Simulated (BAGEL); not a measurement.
# CH3N (methanimine) at HF/cc-pVTZ (density fitting with qzvpp-jkfit)

Aim: the vertical ionisation energy of CH3N (methanimine) at HF/cc-pVTZ (density fitting with qzvpp-jkfit), from 2 runs. 

Program for the calculation: BAGEL 1.2.2.

1 further run of the same task is left out (set aside as unsound or not needed). Runs told in other sessions of the task aren't counted.

**Measured values to compare with.**

From NIST CCCBDB, for the gas: dipole moment 2 D.

The runs below are set against these values where they give the same quantity.

### Step 1. Starting point

The species is CH3N (5 atoms), meant as a singlet with charge 0. As SMILES, `C=N`. The coordinates come from a PBE0-D4/def2-TZVP relaxation.

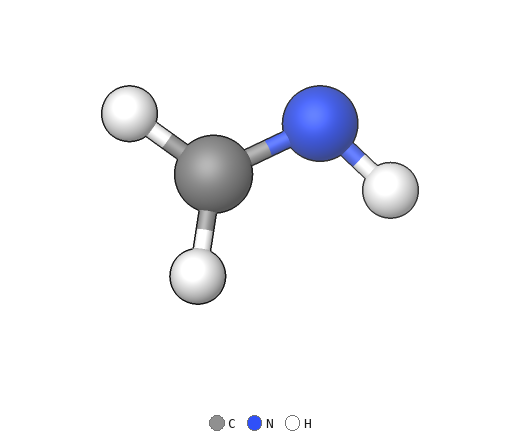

Viewed from a chosen angle; carbon grey, nitrogen blue, hydrogen white.

### Step 2. A single-point energy at HF/cc-pVTZ (density fitting with qzvpp-jkfit)

The input, calc.json:

```json
{ "bagel" : [

{
  "title" : "molecule",
  "basis" : "cc-pvtz.json",
  "df_basis" : "qzvpp-jkfit",
  "angstrom" : true,
  "geometry" : [
    { "atom" : "C", "xyz" : [   -0.037200,   -0.386500,    0.038000 ] },
    { "atom" : "N", "xyz" : [    0.623200,    0.654300,   -0.225900 ] },
    { "atom" : "H", "xyz" : [   -1.090200,   -0.400600,    0.342700 ] },
    { "atom" : "H", "xyz" : [    0.457500,   -1.356900,   -0.036200 ] },
    { "atom" : "H", "xyz" : [    0.046700,    1.489800,   -0.118600 ] }
  ]
},
{ "title" : "hf" },
{ "title" : "print", "file" : "orbitals.molden", "orbitals" : true }

]}
```

The basis set cc-pVTZ is read from a file made from the Basis Set Exchange's data (not shown).

Started as:

```
$ BAGEL_NUM_THREADS=1 BAGEL calc.json > calc.out
```

Standard output:

```text
* using 1 threads per process

  ===============================================================
  ===============================================================

  *** Geometry ***

  { "atom" : "C", "xyz" : [     -0.070298,     -0.730379,      0.071810 ] },
  { "atom" : "N", "xyz" : [      1.177677,      1.236448,     -0.426889 ] },
  { "atom" : "H", "xyz" : [     -2.060179,     -0.757024,      0.647609 ] },
  { "atom" : "H", "xyz" : [      0.864550,     -2.564169,     -0.068408 ] },
  { "atom" : "H", "xyz" : [      0.088250,      2.815314,     -0.224122 ] },

  Number of auxiliary basis functions:      206

  Since a DF basis is specified, we compute 2- and 3-index integrals:
    o Being stored without compression. Storage requirement is 0.017 GB

  Number of basis functions:      102
  Number of electrons      :       16

    * METHOD: MOLECULE                             0.07

  *** RHF ***

  === Nuclear Repulsion ===
    33.0519171854

      * DIIS with orbital gradients will be used.

  === RHF iteration (cc-pvtz.json) ===
      0        -93.96019523          0.01871172           0.01
      1        -94.03397574          0.01151522           0.01
      2        -94.06634161          0.00193079           0.01
      3        -94.06762363          0.00072585           0.01
      4        -94.06776616          0.00015945           0.01
      5        -94.06778689          0.00006089           0.01
      6        -94.06778998          0.00001194           0.01
      7        -94.06779007          0.00000313           0.01
      8        -94.06779007          0.00000063           0.01
      9        -94.06779007          0.00000014           0.01
     10        -94.06779007          0.00000006           0.01
     11        -94.06779007          0.00000002           0.01
     12        -94.06779007          0.00000001           0.01
    * SCF iteration converged.

    * Permanent dipole moment:
           (    0.790252,     0.212578,    -0.242910) a.u.

    * METHOD: HF                                   0.26

    * METHOD: PRINT                                0.03

  ===============================================================
```

Wall time 0.48 s (1 thread of Arm Neoverse V1, shared host).

### Step 3. The doublet cation

The input, input.json:

```json
{ "bagel": [

{
  "title": "molecule",
  "basis": "cc-pvtz.json",
  "df_basis": "qzvpp-jkfit",
  "angstrom": true,
  "geometry": [
    { "atom": "C", "xyz": [   -0.037200,   -0.386500,    0.038000 ] },
    { "atom": "N", "xyz": [    0.623200,    0.654300,   -0.225900 ] },
    { "atom": "H", "xyz": [   -1.090200,   -0.400600,    0.342700 ] },
    { "atom": "H", "xyz": [    0.457500,   -1.356900,   -0.036200 ] },
    { "atom": "H", "xyz": [    0.046700,    1.489800,   -0.118600 ] }
  ]
},
{ "title": "uhf", "charge": 1, "nopen": 1 },
{ "title": "print", "file": "orbitals.molden", "orbitals": true }

]}
```

The basis set cc-pVTZ is read from a file made from the Basis Set Exchange's data (not shown).

Started as:

```
$ BAGEL_NUM_THREADS=1 BAGEL input.json > input.out
```

Standard output:

```text
* using 1 threads per process

  ===============================================================
  ===============================================================

  *** Geometry ***

  { "atom" : "C", "xyz" : [     -0.070298,     -0.730379,      0.071810 ] },
  { "atom" : "N", "xyz" : [      1.177677,      1.236448,     -0.426889 ] },
  { "atom" : "H", "xyz" : [     -2.060179,     -0.757024,      0.647609 ] },
  { "atom" : "H", "xyz" : [      0.864550,     -2.564169,     -0.068408 ] },
  { "atom" : "H", "xyz" : [      0.088250,      2.815314,     -0.224122 ] },

  Number of auxiliary basis functions:      206

  Since a DF basis is specified, we compute 2- and 3-index integrals:
    o Being stored without compression. Storage requirement is 0.017 GB

  Number of basis functions:      102
  Number of electrons      :       16

    * METHOD: MOLECULE                             0.07

  *** Open-shell HF ***

  === Nuclear Repulsion ===
    33.0519171854

      * DIIS with orbital gradients will be used.

  === UHF iteration (cc-pvtz.json) ===
      0        -93.61236179          0.02543881           0.03
      1        -93.67776384          0.01903155           0.03
      2        -93.69957223          0.01271632           0.03
      3        -93.71469114          0.00433038           0.03
      4        -93.72334236          0.00164580           0.03
      5        -93.72523818          0.00050388           0.03
      6        -93.72579622          0.00029080           0.03
      7        -93.72618528          0.00020739           0.03
      8        -93.72655557          0.00014131           0.03
      9        -93.72680943          0.00010216           0.03
     10        -93.72706081          0.00005340           0.03
     11        -93.72709680          0.00001370           0.03
     12        -93.72709741          0.00000720           0.03
     13        -93.72709717          0.00000364           0.03
     14        -93.72709742          0.00000130           0.03
     15        -93.72709743          0.00000050           0.03
     16        -93.72709743          0.00000040           0.03
     17        -93.72709743          0.00000015           0.03
     18        -93.72709743          0.00000006           0.03
     19        -93.72709743          0.00000002           0.03
     20        -93.72709743          0.00000001           0.03
    * SCF iteration converged.

    * S^2 (UHF) is 0.8738

    * Permanent dipole moment:
           (    0.463126,    -0.012846,    -0.132653) a.u.

    * METHOD: UHF                                  0.70

    * METHOD: PRINT                                0.03

  ===============================================================
```

Run time: 0.92 s. Hardware: 1 thread of Arm Neoverse V1, shared host.

### Step 4. Outcome

At HF/cc-pVTZ (density fitting with qzvpp-jkfit):

```
                                          quantity         value
                        singlet CH3N: total energy  -94.06779 Eh
                       singlet CH3N: dipole moment        2.17 D
                         singlet CH3N: HOMO energy     -11.66 eV
                         singlet CH3N: LUMO energy       3.96 eV
                       singlet CH3N: HOMO–LUMO gap      15.62 eV
                      doublet cation: total energy  -93.72710 Eh
                              doublet cation: ⟨S²⟩         0.874
vertical ionisation energy (to the doublet cation)      9.271 eV
```

What this shows: Removing an electron at fixed nuclei costs 9.27 eV (894 kJ/mol). −ε(HOMO) before ionisation, 11.66 eV, is 2.39 eV above this ionisation energy. At HF/cc-pVTZ: The measured dipole moment is 2.00 D (NIST CCCBDB); the computed value is 0.17 D (8 %) too high. ⟨S²⟩ (doublet cation) is 0.87 where a pure doublet has 0.75: the reference is spin-contaminated.
